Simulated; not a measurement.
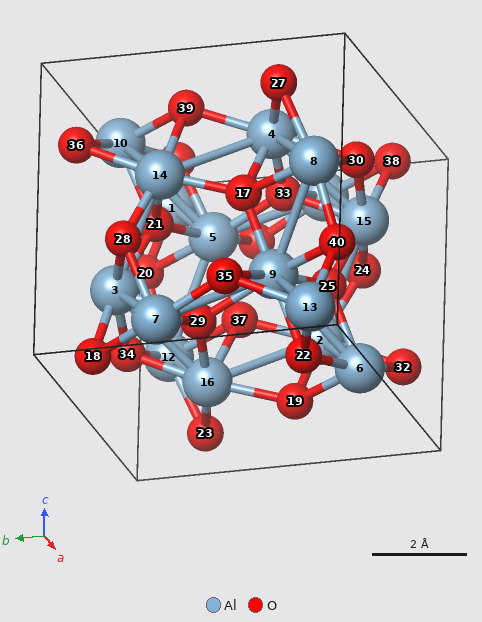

**Figure 1.** The starting structure (ball-and-stick view of the cell of the calculation, set on other vectors, seen at an oblique angle; atoms are numbered from 1 in the order of the input). An atom can appear more than once, as a periodic image.

**Geometry relaxation, with input and output: Al2O3 (part 1 of 3)**

The run: geometry relaxation of Al2O3 (P1, 40 atoms in the cell). Method and program: DFT PBEsol, scalar-relativistic, plane waves, PAW, no spin polarisation.

The structure derives from a Materials Project entry. It belongs to a series of runs on one base structure; here: the perfect supercell shaken and relaxed. Figures and captions count atoms from 1; the log counts them from 0 in places.

## Log
```
Engine: dft, aarch64-unknown-linux-gnu
Pseudopotentials: kind: paw
Pseudopotential: Al, paw, valence charge 3, recommended cutoff 420 eV (normal), Al.paw
Pseudopotential: O, paw, valence charge 6, recommended cutoff 420 eV (normal), O.paw
Functional definition: PBEsol
  exchange = pbesol_x
  correlation = pbesol_c
Crystal: 40 atoms, lattice volume = 342.490 Å³
Basis set: ecut = 420 eV, 6681 PW (Γ), exchange–correlation on 96×96×96 points (8 copies of the dense FFT grid, shifted against one another)
Bands: 136, of which v1, the nominal top of the filled ones, is band 96 counted from 1 (95 counted from 0)
Symmetry: 1 space group operations
Space group: P1 (ITA 1), of the structure as read, at distance tolerance 7.0e-5 Å
k-points: 4 of 8 (time reversal used)
Non-local potential: Al, projectors of the file, l = 0: 2, l = 1: 2, l = 2: 1
Non-local potential: O, projectors of the file, l = 0: 2, l = 1: 2, l = 2: 1
PAW form: soft (Blöchl's): semilocal exchange-correlation on the pseudo side does not see the compensation charge
PAW frozen core: Al, regenerated for the run's functional, and the local potential with it (the file was generated under x = pbe(κ = 0.804, μ = 0.2195149727645171), c = pbe(β = 0.06672455060314922))
PAW frozen core: O, regenerated for the run's functional, and the local potential with it (the file was generated under x = pbe(κ = 0.804, μ = 0.2195149727645171), c = pbe(β = 0.06672455060314922))
PAW one-centre angular grid: Al, 110 points (default); XC on 64 Gauss nodes
PAW one-centre angular grid: O, 110 points (default); XC on 64 Gauss nodes
Initial density: superposition of atomic densities (neutral atoms: chi_scale 0, normalization atom), corrected by the library's trained network
Initial wavefunctions: pseudopotential atomic-orbital guess
Functional: x = pbesol(κ = 0.804, μ = 0.12345679012345678), c = pbesol(β = 0.046)
SCF iter   1: F=—  HF=-21913.819964 eV  |F-HF|=—  |Δ(HF+E_count)|=         —  Δρ=1.60e-2  dr2=6.64e-1  ethr=1.77e-3  ⟨swp⟩=7.0  Hψ=2613  notcnv=0  defer=54
preconditioner: auto → Resta (q_TF=auto, 2.477 Å⁻¹)  ε∞=3.6  [insulator: Δε(μ)=6.674 eV  Ē_g=17.163 eV  σ=0.020 eV  W_gap=1.00  n_scr=86 (ndim 8)  ℏωp=27.8 eV  f_vac=0.000  D(μ)=0.00/eV (n_scr^D=0)  ε∞_Penn≈3.6]
SCF iter   2: F=—  HF=-21913.615020 eV  |F-HF|=—  |Δ(HF+E_count)|=   2.05e-1  Δρ=2.09e-3  dr2=7.08e-3  ethr=3.46e-4  ⟨swp⟩=2.2  Hψ=901  notcnv=0  defer=139
SCF iter   3: F=—  HF=-21913.615168 eV  |F-HF|=—  |Δ(HF+E_count)|=   1.48e-4  Δρ=1.13e-3  dr2=2.35e-3  ethr=3.69e-6  ⟨swp⟩=3.0  Hψ=796  notcnv=0  defer=139
SCF iter   4: F=—  HF=-21913.615510 eV  |F-HF|=—  |Δ(HF+E_count)|=   3.42e-4  Δρ=2.76e-4  dr2=1.90e-4  ethr=1.23e-6  ⟨swp⟩=2.2  Hψ=784  notcnv=0  defer=139
iter 5 did not close the SCF: its close was put off for the readings that it lacked (scf_convergence_deferred on its scf_iter line)
SCF iter   5: F=-21913.615477 eV  HF=-21913.615471 eV  |F-HF|=5.79e-6  |Δ(HF+E_count)|=   3.89e-5  Δρ=6.16e-5  dr2=9.83e-6  ethr=9.89e-8  ⟨swp⟩=2.0  Hψ=700  notcnv=0  defer=139
SCF iter   6: F=-21913.615478 eV  HF=-21913.615478 eV  |F-HF|=8.12e-8  |Δ(HF+E_count)|=   6.94e-6  Δρ=1.69e-5  dr2=6.74e-7  ethr=5.12e-9  ⟨swp⟩=14.2  Hψ=3497  notcnv=0
SCF 1 converged in 6 iterations: F = -21913.615478 eV  dr2 = 6.74e-7
  greatest PAW one-centre occupation: 0.861 electrons in one spin orbital (limit 2), on the O atom at site 17 (counted from 0), in its partial waves of l = 0
relax step   1: F+E_penalty+E_count = -21913.61547807 eV  Δ(F+E_penalty+E_count) = +0.000e0 eV  max|allowed force component| = 2.467e0 eV/Å  Δτ_max = 0.0000 Å  (6 SCF iters, dr2 threshold 2.25e-5 eV, accepted)
Initial density: handed on by an earlier stage of this run
Initial wavefunctions: those handed on with the density
iter 1 solved again at ethr=5.58e-5 eV; its pass at ethr=3.10e-3 eV (dr2=1.07e-1 eV) is discarded
SCF iter   1: F=—  HF=-21914.748941 eV  |F-HF|=—  |Δ(HF+E_count)|=         —  Δρ=5.30e-3  dr2=1.09e-1  ethr=5.58e-5  ⟨swp⟩=3.0  Hψ=1663  notcnv=0  defer=139
preconditioner: auto → Resta (q_TF=auto, 2.477 Å⁻¹)  ε∞=3.6  [insulator: Δε(μ)=6.971 eV  Ē_g=17.330 eV  σ=0.020 eV  W_gap=1.00  n_scr=86 (ndim 8)  ℏωp=27.8 eV  f_vac=0.000  D(μ)=0.00/eV (n_scr^D=0)  ε∞_Penn≈3.6]
SCF iter   2: F=—  HF=-21914.718730 eV  |F-HF|=—  |Δ(HF+E_count)|=   3.02e-2  Δρ=2.55e-3  dr2=2.78e-2  ethr=5.58e-5  ⟨swp⟩=3.5  Hψ=717  notcnv=0  defer=139
SCF iter   3: F=—  HF=-21914.708806 eV  |F-HF|=—  |Δ(HF+E_count)|=   9.92e-3  Δρ=1.14e-3  dr2=3.38e-3  ethr=1.45e-5  ⟨swp⟩=2.8  Hψ=748  notcnv=0  defer=139
SCF iter   4: F=—  HF=-21914.707915 eV  |F-HF|=—  |Δ(HF+E_count)|=   8.91e-4  Δρ=2.45e-4  dr2=2.71e-4  ethr=1.76e-6  ⟨swp⟩=2.0  Hψ=805  notcnv=0  defer=139
SCF iter   5: F=-21914.707829 eV  HF=-21914.707838 eV  |F-HF|=8.94e-6  |Δ(HF+E_count)|=   7.63e-5  Δρ=6.20e-5  dr2=1.41e-5  ethr=5.21e-8  ⟨swp⟩=14.5  Hψ=3243  notcnv=0
SCF 2 converged in 5 iterations: F = -21914.707829 eV  dr2 = 1.41e-5
  greatest PAW one-centre occupation: 0.859 electrons in one spin orbital (limit 2), on the O atom at site 17 (counted from 0), in its partial waves of l = 0
relax step   2: F+E_penalty+E_count = -21914.70782931 eV  Δ(F+E_penalty+E_count) = -1.092e0 eV  max|allowed force component| = 1.538e0 eV/Å  Δτ_max = 0.0481 Å  (5 SCF iters, dr2 threshold 1.00e-4 eV, accepted)
SCF iter   1: F=—  HF=-21915.498653 eV  |F-HF|=—  |Δ(HF+E_count)|=         —  Δρ=8.69e-3  dr2=2.64e-1  ethr=1.23e-3  ⟨swp⟩=4.0  Hψ=1277  notcnv=0  defer=143
preconditioner: auto → Resta (q_TF=auto, 2.477 Å⁻¹)  ε∞=3.6  [insulator: Δε(μ)=7.121 eV  Ē_g=17.368 eV  σ=0.020 eV  W_gap=1.00  n_scr=86 (ndim 8)  ℏωp=27.8 eV  f_vac=0.000  D(μ)=0.00/eV (n_scr^D=0)  ε∞_Penn≈3.6]
SCF iter   2: F=—  HF=-21915.418739 eV  |F-HF|=—  |Δ(HF+E_count)|=   7.99e-2  Δρ=4.28e-3  dr2=6.58e-2  ethr=1.38e-4  ⟨swp⟩=3.0  Hψ=924  notcnv=0  defer=143
SCF iter   3: F=—  HF=-21915.396078 eV  |F-HF|=—  |Δ(HF+E_count)|=   2.27e-2  Δρ=1.75e-3  dr2=7.28e-3  ethr=3.43e-5  ⟨swp⟩=3.0  Hψ=719  notcnv=0  defer=143
SCF iter   4: F=—  HF=-21915.394213 eV  |F-HF|=—  |Δ(HF+E_count)|=   1.87e-3  Δρ=3.91e-4  dr2=3.83e-4  ethr=3.79e-6  ⟨swp⟩=2.0  Hψ=758  notcnv=0  defer=143
SCF iter   5: F=-21915.394146 eV  HF=-21915.394162 eV  |F-HF|=1.61e-5  |Δ(HF+E_count)|=   5.14e-5  Δρ=9.22e-5  dr2=2.55e-5  ethr=5.21e-8  ⟨swp⟩=16.2  Hψ=3679  notcnv=0
SCF 3 converged in 5 iterations: F = -21915.394146 eV  dr2 = 2.55e-5
  greatest PAW one-centre occupation: 0.858 electrons in one spin orbital (limit 2), on the O atom at site 23 (counted from 0), in its partial waves of l = 0
relax step   3: F+E_penalty+E_count = -21915.39414596 eV  Δ(F+E_penalty+E_count) = -6.863e-1 eV  max|allowed force component| = 3.158e-2 eV/Å  Δτ_max = 0.0880 Å  (5 SCF iters, dr2 threshold 1.00e-4 eV, accepted)
iter 1 solved again at ethr=1.32e-8 eV; its pass at ethr=3.10e-3 eV (dr2=2.54e-5 eV) is discarded
SCF iter   1: F=—  HF=-21915.395205 eV  |F-HF|=—  |Δ(HF+E_count)|=         —  Δρ=9.20e-5  dr2=2.54e-5  ethr=1.32e-8  ⟨swp⟩=1.0  Hψ=1288  notcnv=0
preconditioner: auto → Resta (q_TF=auto, 2.477 Å⁻¹)  ε∞=3.6  [insulator: Δε(μ)=7.123 eV  Ē_g=17.361 eV  σ=0.020 eV  W_gap=1.00  n_scr=86 (ndim 8)  ℏωp=27.8 eV  f_vac=0.000  D(μ)=0.00/eV (n_scr^D=0)  ε∞_Penn≈3.6]
SCF iter   2: F=—  HF=-21915.394158 eV  |F-HF|=—  |Δ(HF+E_count)|=   1.05e-3  Δρ=3.38e-5  dr2=4.91e-6  ethr=1.32e-8  ⟨swp⟩=2.8  Hψ=698  notcnv=0
SCF iter   3: F=—  HF=-21915.394157 eV  |F-HF|=—  |Δ(HF+E_count)|=   2.01e-7  Δρ=1.94e-5  dr2=1.85e-6  ethr=2.56e-9  ⟨swp⟩=2.0  Hψ=741  notcnv=0
SCF iter   4: F=-21915.394157 eV  HF=-21915.394157 eV  |F-HF|=5.11e-8  |Δ(HF+E_count)|=   7.46e-8  Δρ=5.45e-6  dr2=6.68e-8  ethr=5.21e-11  ⟨swp⟩=6.5  Hψ=2502  notcnv=0
SCF 4 converged in 4 iterations: F = -21915.394157 eV  dr2 = 6.68e-8
  greatest PAW one-centre occupation: 0.857 electrons in one spin orbital (limit 2), on the O atom at site 34 (counted from 0), in its partial waves of l = 0
relax step   4: F+E_penalty+E_count = -21915.39415726 eV  Δ(F+E_penalty+E_count) = -1.130e-5 eV  max|allowed force component| = 3.184e-2 eV/Å  Δτ_max = 0.0000 Å  (4 SCF iters, accepted)
SCF iter   1: F=—  HF=-21915.395765 eV  |F-HF|=—  |Δ(HF+E_count)|=         —  Δρ=2.41e-4  dr2=1.49e-4  ethr=1.74e-6  ⟨swp⟩=2.0  Hψ=1058  notcnv=0  defer=143
preconditioner: auto → Resta (q_TF=auto, 2.477 Å⁻¹)  ε∞=3.6  [insulator: Δε(μ)=7.123 eV  Ē_g=17.360 eV  σ=0.020 eV  W_gap=1.00  n_scr=86 (ndim 8)  ℏωp=27.8 eV  f_vac=0.000  D(μ)=0.00/eV (n_scr^D=0)  ε∞_Penn≈3.6]
SCF iter   2: F=—  HF=-21915.395725 eV  |F-HF|=—  |Δ(HF+E_count)|=   4.04e-5  Δρ=1.29e-4  dr2=4.27e-5  ethr=7.75e-8  ⟨swp⟩=1.0  Hψ=628  notcnv=0  defer=143
SCF iter   3: F=—  HF=-21915.394527 eV  |F-HF|=—  |Δ(HF+E_count)|=   1.20e-3  Δρ=4.46e-5  dr2=4.61e-6  ethr=2.22e-8  ⟨swp⟩=2.0  Hψ=689  notcnv=0  defer=143
SCF iter   4: F=—  HF=-21915.394526 eV  |F-HF|=—  |Δ(HF+E_count)|=   1.16e-6  Δρ=1.03e-5  dr2=1.91e-7  ethr=2.40e-9  ⟨swp⟩=2.0  Hψ=750  notcnv=0  defer=143
SCF iter   5: F=-21915.394526 eV  HF=-21915.394526 eV  |F-HF|=5.34e-9  |Δ(HF+E_count)|=   1.60e-9  Δρ=2.03e-6  dr2=9.52e-9  ethr=5.21e-11  ⟨swp⟩=11.8  Hψ=2495  notcnv=0
SCF 5 converged in 5 iterations: F = -21915.394526 eV  dr2 = 9.52e-9
  greatest PAW one-centre occupation: 0.857 electrons in one spin orbital (limit 2), on the O atom at site 27 (counted from 0), in its partial waves of l = 0
relax step   5: F+E_penalty+E_count = -21915.39452557 eV  Δ(F+E_penalty+E_count) = -3.683e-4 eV  max|allowed force component| = 6.937e-4 eV/Å  Δτ_max = 0.0031 Å  (5 SCF iters, accepted)
```

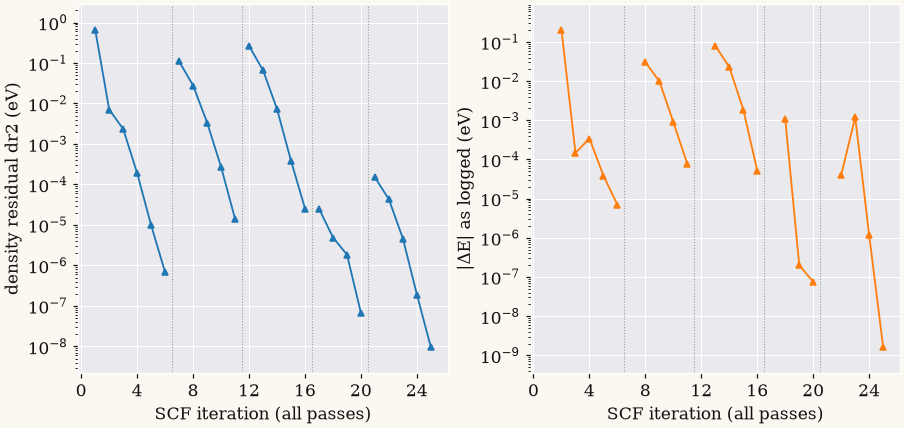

**Figure 2.** Convergence of the self-consistent field: density residual dr2 and size of the energy change against the SCF iteration. The dotted lines part the SCF passes of the relaxation: geometry steps, rejected trials and re-solves on a re-selected basis. The 5 passes take 4 to 6 iterations each, 25 in all.

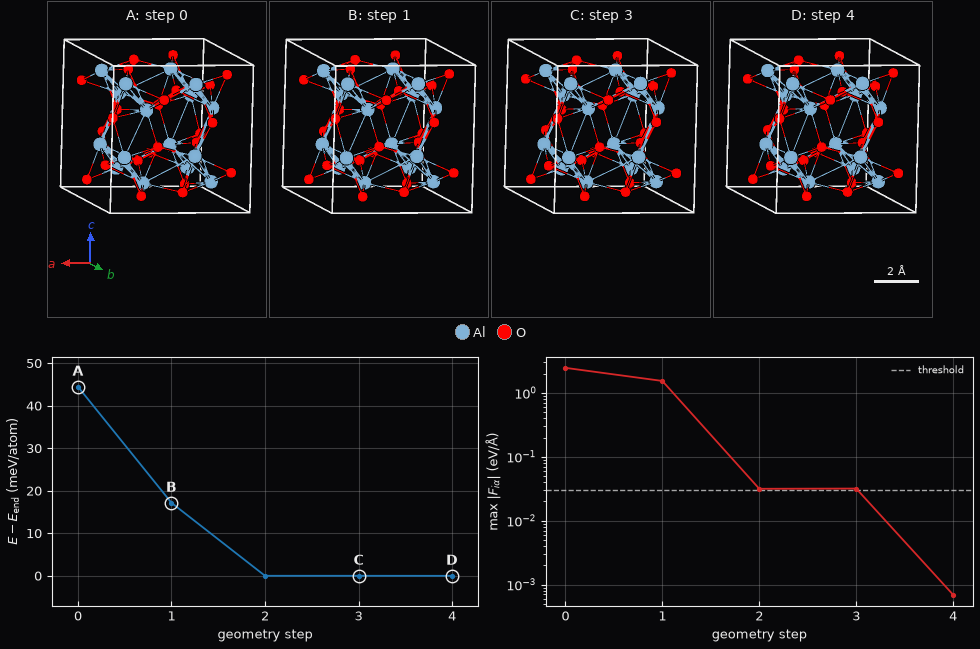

**Figure 3.** Frames of the relaxation (ball-and-stick view of the cell of the calculation, seen at an oblique angle) above the curves, on which the letters mark them (the first geometry is step 0 here and step 1 in the log).

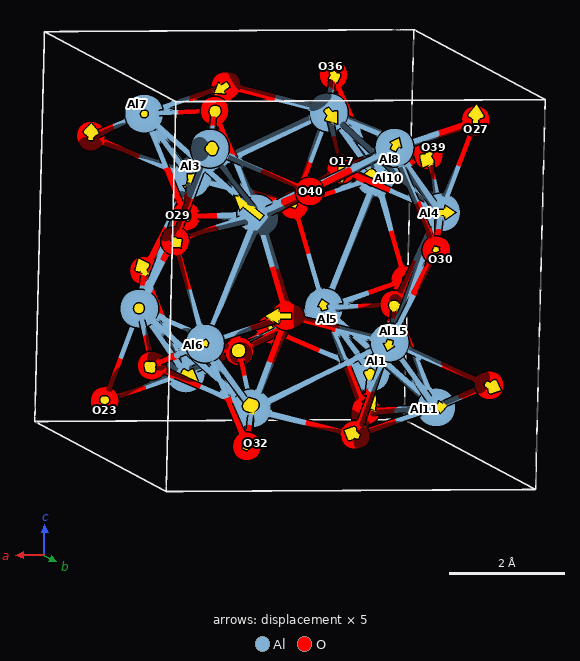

**Figure 4.** Start (faint) and end (solid) with the displacements as yellow arrows, magnified 5 times (ball-and-stick view of the cell of the calculation, seen at an oblique angle). Over 4 geometry steps the energy falls by 44.5 meV per atom. The largest force component goes from 2.5 to 0.00069 eV/Å. Al9 moves most: 0.13 Å. By element the largest moves are Al 0.13 Å, O 0.10 Å. The lattice vectors keep their values. Distances before and after: Al10–Al14 2.798 → 2.657 Å, Al7–Al9 2.937 → 2.799 Å, Al3–O34 1.996 → 1.861 Å, Al12–O34 1.843 → 1.974 Å. Among the angles that change: Al4–O17–Al9 124.4° → 132.2°, Al2–O24–Al11 126.4° → 132.2°, Al4–O27–Al13 99.5° → 93.7°. The space group (tolerance 0.01 Å) goes from P1 (No. 1) to R-3c (No. 167). (Atoms are counted from 1 in the order of the input.)

```
SCF converged after 5 iterations
Free energy (F): -21915.394526 eV
Harris-Foulkes:  -21915.394526 eV  (|F-HF|=5.34e-9)
Internal energy: -21915.394526 eV  (E = F + TS)
E sigma→0 (E₀):  -21915.394526 eV
Fermi energy:    10.994217 eV
--- Per-component energies (eV) ---
  E_band       = 231.999309
  E_kinetic    = 4712.589791
  E_local      = -7915.097659  (includes V_loc(G=0)·N_el)
  E_nonlocal   = 1305.996783
  E_hartree    = 2915.581280
  E_xc         = -2423.312834
  E_vxc        = -2770.393604  (∫ρ·V_xc dr)
  E_paw        = -10947.223427  (= ΣΔE_a)
  E_vpaw       = -932.320816  (= ΣTr[D̂ρ^β])
  E_aug_tail   = 0.060584  (compensation charges beyond the density's cutoff)
  E_ewald      = -9565.142178
  E_core_change = 1.153134  (= ΣΔE_core)
  E_smearing   = -0.000000  (= −TS)
  E_closure    = -0.000000  (closes the sum)
  Σ components = -21915.394526   (vs F -21915.394526, Δ=0.00e0)
```

Cost: the PBEsol relaxation behind this (40 atoms in its input) took 16 s of wall time on 8 threads of Arm Neoverse V2, with a peak memory of 1 GiB. Launch command: `dft run input.yaml --threads 8 --pin off --max-ram 16384MiB --backend cpu --events-out ev --progress --plain --runs-dir out`. The host was shared, so the time is rough. The program was a development build.
